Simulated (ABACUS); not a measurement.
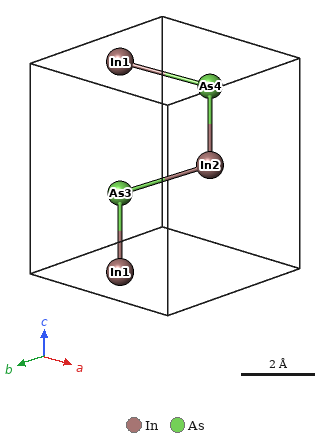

The structure (ball-and-stick view of the cell of the calculation, seen at an oblique angle; atoms are numbered from 1 in the order of the input). Near neighbours in the crystal (not all of them lie inside the picture): In has 4 As at 2.64 to 2.65 Å; As has 4 In at 2.64 to 2.65 Å.

**Band-structure run of InAs (part 1 of 2)**

- system: InAs (4 atoms in the cell)
- method: Kohn-Sham DFT of a periodic cell, LDA, PseudoDojo NC SR 0.4.1 LDA standard, no spin polarisation (ABACUS 3.10.1)

The structure derives from a Materials Project entry. It belongs to a series of runs on one base structure; here: bands on the converged density.

The input:
```
INPUT_PARAMETERS
suffix              InAs
calculation         nscf
basis_type          pw
pseudo_dir          ./
symmetry            -1
dft_functional      pz
ecutwfc             81.0
pseudo_rcut         10
nspin               1
nbands              40
ks_solver           dav
smearing_method     fd
smearing_sigma      0.00367493
scf_thr             1e-08
scf_nmax            100
mixing_type         broyden
mixing_beta         0.7
init_chg            file
pw_diag_thr         1e-07
out_band            1
kpar                4
```

File STRU:
```
ATOMIC_SPECIES
In 114.8180 In.upf
As 74.9216 As.upf

LATTICE_CONSTANT
1.8897261246

LATTICE_VECTORS
4.3113997005 0.0000000000 0.0000000000
-2.1556998503 3.7337816665 0.0000000000
0.0000000000 0.0000000000 7.0887855800

ATOMIC_POSITIONS
Direct

In
0.0
2
0.3333333333 0.6666666667 0.0005881400 1 1 1
0.6666666667 0.3333333333 0.5005881400 1 1 1

As
0.0
2
0.3333333333 0.6666666667 0.3749118600 1 1 1
0.6666666667 0.3333333333 0.8749118600 1 1 1
```

File KPT:
```
K_POINTS
12
Line
0.00000000 0.00000000 0.00000000 10 // G
0.50000000 0.00000000 0.00000000 10 // M
0.33333333 0.33333333 0.00000000 10 // K
0.00000000 0.00000000 0.00000000 10 // G
0.00000000 0.00000000 0.50000000 10 // A
0.50000000 0.00000000 0.50000000 10 // L
0.33333333 0.33333333 0.50000000 10 // H
0.00000000 0.00000000 0.50000000 1 // A
0.50000000 0.00000000 0.50000000 10 // L
0.50000000 0.00000000 0.00000000 1 // M
0.33333333 0.33333333 0.00000000 10 // K
0.33333333 0.33333333 0.50000000 1 // H
```

Machine: 4 threads of AMD EPYC (Zen 4), 16 GiB of memory available, shared host.

Launched with:
```bash
OMP_NUM_THREADS=1 mpirun -np 4 abacus > log
```

What the program printed:
```
ABACUS v3.10.1

               Atomic-orbital Based Ab-initio Computation at UStc

 ------------------------------------------------------------------------------------

 READING GENERAL INFORMATION
                           global_out_dir = OUT.InAs/
                           global_in_card = INPUT
                               pseudo_dir = ./
                              orbital_dir =
                                    DSIZE = 4
                                    GSIZE = 1

 READING UNITCELL INFORMATION
                                    ntype = 2
                  lattice constant (Bohr) = 1.88973
              lattice constant (Angstrom) = 1

 READING ATOM TYPE 1
                               atom label = In
                      L=0, number of zeta = 1
                      L=1, number of zeta = 1
                      L=2, number of zeta = 1
             number of atom for this type = 2

 READING ATOM TYPE 2
                               atom label = As
                      L=0, number of zeta = 1
                      L=1, number of zeta = 1
                      L=2, number of zeta = 1
             number of atom for this type = 2

                        TOTAL ATOM NUMBER = 4
DIRECT COORDINATES
    atom                   x                   y                   z     mag                  vx                  vy                  vz
taud_In1            0.3333333333        0.6666666667        0.0005881400  0.0000        0.0000000000        0.0000000000        0.0000000000
taud_In2            0.6666666667        0.3333333333        0.5005881400  0.0000        0.0000000000        0.0000000000        0.0000000000
taud_As1            0.3333333333        0.6666666667        0.3749118600  0.0000        0.0000000000        0.0000000000        0.0000000000
taud_As2            0.6666666667        0.3333333333        0.8749118600  0.0000        0.0000000000        0.0000000000        0.0000000000

                          Volume (Bohr^3) = 770.08
                             Volume (A^3) = 114.114

 Lattice vectors: (Cartesian coordinate: in unit of a_0)
              +4.3114                  +0                  +0
              -2.1557            +3.73378                  +0
                   +0                  +0            +7.08879
 Reciprocal vectors: (Cartesian coordinate: in unit of 2 pi/a_0)
            +0.231943           +0.133912                  -0
                   -0           +0.267825                  -0
                   +0                  -0           +0.141068
 The esolver type has been set to : ksdft_pw

                PAO radial cut off (Bohr) = 10

 Read in pseudopotential file is In.upf
                     pseudopotential type = NC
          exchange-correlation functional = SLAPWNOGXNOGC
                 nonlocal core correction = 1
                        valence electrons = 13
                                     lmax = 2
                           number of zeta = 3
                     number of projectors = 6
                           L of projector = 0
                           L of projector = 0
                           L of projector = 1
                           L of projector = 1
                           L of projector = 2
                           L of projector = 2
 XC functional updated to : pz
          exchange-correlation functional = PZ
                PAO radial cut off (Bohr) = 10

 Read in pseudopotential file is As.upf
                     pseudopotential type = NC
          exchange-correlation functional = SLAPWNOGXNOGC
                 nonlocal core correction = 1
                        valence electrons = 15
                                     lmax = 2
                           number of zeta = 3
                     number of projectors = 6
                           L of projector = 0
                           L of projector = 0
                           L of projector = 1
                           L of projector = 1
                           L of projector = 2
                           L of projector = 2
 XC functional updated to : pz
          exchange-correlation functional = PZ
     initial pseudo atomic orbital number = 36

 SETUP THE ELECTRONS NUMBER
            electron number of element In = 13
      total electron number of element In = 26
            electron number of element As = 15
      total electron number of element As = 30
            AUTOSET number of electrons:  = 56
                           occupied bands = 28
                                   NBANDS = 40
                                   NLOCAL = 36

%%%%%%%%%%%%%%%%%%%%%%%%%%%%%%%%%%%%%%%%%%%%%%%%%%%%%%%%%%%%%%%%%%%%%%%%%%%%%%%%%%%%%%%%%%%%%%%%%%%%%%%%%%
 Warning: the number of valence electrons in pseudopotential > 3 for In: [Kr] 4d10 5s2 5p1
 Warning: the number of valence electrons in pseudopotential > 5 for As: [Ar] 3d10 4s2 4p3
 Pseudopotentials with additional electrons can yield (more) accurate outcomes, but may be less efficient.
 If you're confident that your chosen pseudopotential is appropriate, you can safely ignore this warning.
%%%%%%%%%%%%%%%%%%%%%%%%%%%%%%%%%%%%%%%%%%%%%%%%%%%%%%%%%%%%%%%%%%%%%%%%%%%%%%%%%%%%%%%%%%%%%%%%%%%%%%%%%%

 SETUP THE PLANE WAVE BASIS
 energy cutoff for charge/potential (unit:Ry) = 324
            fft grid for charge/potential = [ 48, 48, 80 ]
                        fft grid division = [ 1, 1, 1 ]
        big fft grid for charge/potential = [ 48, 48, 80 ]
                                     nbxx = 184320
                                     nrxx = 184320

 SETUP PLANE WAVES FOR CHARGE/POTENTIAL
                    number of plane waves = 75935
                         number of sticks = 1483

 PARALLEL PW FOR CHARGE/POTENTIAL
     PROC   COLUMNS(POT)             PW
        1           1483          75935
 --------------- sum -------------------
        1           1483          75935
                            number of |g| = 3366
                                  max |g| = 29.3054
                                  min |g| = 0

----------- Double Check Mixing Parameters Begin ------------
mixing_type: broyden
mixing_beta: 0.7
mixing_gg0: 1
mixing_gg0_min: 0.1
mixing_ndim: 8
----------- Double Check Mixing Parameters End ------------

 SETUP K-POINTS
                                    nspin = 1
                                   nkstot = 93
K-POINTS DIRECT COORDINATES
 KPOINTS    DIRECT_X    DIRECT_Y    DIRECT_Z  WEIGHT
       1  0.00000000  0.00000000  0.00000000  1.0000
       2  0.05000000  0.00000000  0.00000000  1.0000
       3  0.10000000  0.00000000  0.00000000  1.0000
       4  0.15000000  0.00000000  0.00000000  1.0000
       5  0.20000000  0.00000000  0.00000000  1.0000
       6  0.25000000  0.00000000  0.00000000  1.0000
       7  0.30000000  0.00000000  0.00000000  1.0000
       8  0.35000000  0.00000000  0.00000000  1.0000
       9  0.40000000  0.00000000  0.00000000  1.0000
      10  0.45000000  0.00000000  0.00000000  1.0000
      11  0.50000000  0.00000000  0.00000000  1.0000
      12  0.48333333  0.03333333  0.00000000  1.0000
      13  0.46666667  0.06666667  0.00000000  1.0000
      14  0.45000000  0.10000000  0.00000000  1.0000
      15  0.43333333  0.13333333  0.00000000  1.0000
      16  0.41666666  0.16666666  0.00000000  1.0000
      17  0.40000000  0.20000000  0.00000000  1.0000
      18  0.38333333  0.23333333  0.00000000  1.0000
      19  0.36666666  0.26666666  0.00000000  1.0000
      20  0.35000000  0.30000000  0.00000000  1.0000
      21  0.33333333  0.33333333  0.00000000  1.0000
      22  0.30000000  0.30000000  0.00000000  1.0000
      23  0.26666666  0.26666666  0.00000000  1.0000
      24  0.23333333  0.23333333  0.00000000  1.0000
      25  0.20000000  0.20000000  0.00000000  1.0000
      26  0.16666666  0.16666666  0.00000000  1.0000
      27  0.13333333  0.13333333  0.00000000  1.0000
      28  0.10000000  0.10000000  0.00000000  1.0000
      29  0.06666667  0.06666667  0.00000000  1.0000
      30  0.03333333  0.03333333  0.00000000  1.0000
[... 63 further k points ...]

           k-point number in this process = 24
       minimum distributed K point number = 23

[... K-POINTS CARTESIAN COORDINATES: 24 rows ...]

[... K-POINTS DIRECT COORDINATES: 24 rows ...]

 SETUP PLANE WAVES FOR WAVE FUNCTIONS
     energy cutoff for wavefunc (unit:Ry) = 81
              fft grid for wave functions = [ 48, 48, 80 ]
                    number of plane waves = 11261
                         number of sticks = 421

 PARALLEL PW FOR WAVE FUNCTIONS
     PROC   COLUMNS(POT)             PW
        1            421          11261
 --------------- sum -------------------
        1            421          11261

 SETUP NONLOCAL PSEUDOPOTENTIALS IN PLANE WAVE BASIS
 In non-local projectors:
 projector 1 L=0
 projector 2 L=0
 projector 3 L=1
 projector 4 L=1
 projector 5 L=2
 projector 6 L=2
 As non-local projectors:
 projector 1 L=0
 projector 2 L=0
 projector 3 L=1
 projector 4 L=1
 projector 5 L=2
 projector 6 L=2
      TOTAL NUMBER OF NONLOCAL PROJECTORS = 72

 Init Non-Local PseudoPotential table :
 Init Non-Local-Pseudopotential done.

                                     npwx = 9513

 Make real space PAO into reciprocal space.
       max mesh points in Pseudopotential = 1001
     dq(describe PAO in reciprocal space) = 0.01
                                    max q = 1084

 number of pseudo atomic orbitals for In is 3
WARNING: norm of atomic wavefunction # 2 of atomic type In is 0.999993, renormalized
WARNING: norm of atomic wavefunction # 3 of atomic type In is 0.998561, renormalized

 number of pseudo atomic orbitals for As is 3
WARNING: norm of atomic wavefunction # 3 of atomic type As is 0.999966, renormalized

 -------------------------------------------
 NONSELF-CONSISTENT
 -------------------------------------------
                                 init_chg = file
 try to read charge from file
 Read in the charge density: OUT.InAs//InAs-CHARGE-DENSITY.restart

 PW ALGORITHM --------------- ION=   1  ELEC=   1--------------------------------

 k(1/93) Iter steps (avg)=12 threshold=1e-07
 k(2/93) Iter steps (avg)=12 threshold=1e-07
 k(3/93) Iter steps (avg)=12 threshold=1e-07
 k(4/93) Iter steps (avg)=12 threshold=1e-07
 k(5/93) Iter steps (avg)=11 threshold=1e-07
 k(6/93) Iter steps (avg)=11 threshold=1e-07
 k(7/93) Iter steps (avg)=15 threshold=1e-07
 k(8/93) Iter steps (avg)=12 threshold=1e-07
 k(9/93) Iter steps (avg)=11 threshold=1e-07
 k(10/93) Iter steps (avg)=12 threshold=1e-07
 k(11/93) Iter steps (avg)=17 threshold=1e-07
 k(12/93) Iter steps (avg)=27 threshold=1e-07
 k(13/93) Iter steps (avg)=22 threshold=1e-07
 k(14/93) Iter steps (avg)=11 threshold=1e-07
 k(15/93) Iter steps (avg)=13 threshold=1e-07
 k(16/93) Iter steps (avg)=14 threshold=1e-07
 k(17/93) Iter steps (avg)=11 threshold=1e-07
 k(18/93) Iter steps (avg)=11 threshold=1e-07
 k(19/93) Iter steps (avg)=10 threshold=1e-07
 k(20/93) Iter steps (avg)=11 threshold=1e-07
 k(21/93) Iter steps (avg)=10 threshold=1e-07
 k(22/93) Iter steps (avg)=11 threshold=1e-07
 k(23/93) Iter steps (avg)=12 threshold=1e-07
 k(24/93) Iter steps (avg)=13 threshold=1e-07
[... levels at 24 k points of this process ...]

 Density error is 0.00000000000
                          Error Threshold = 1.00000000000e-07
----------------------------------------------------------
     Energy           Rydberg                 eV
```
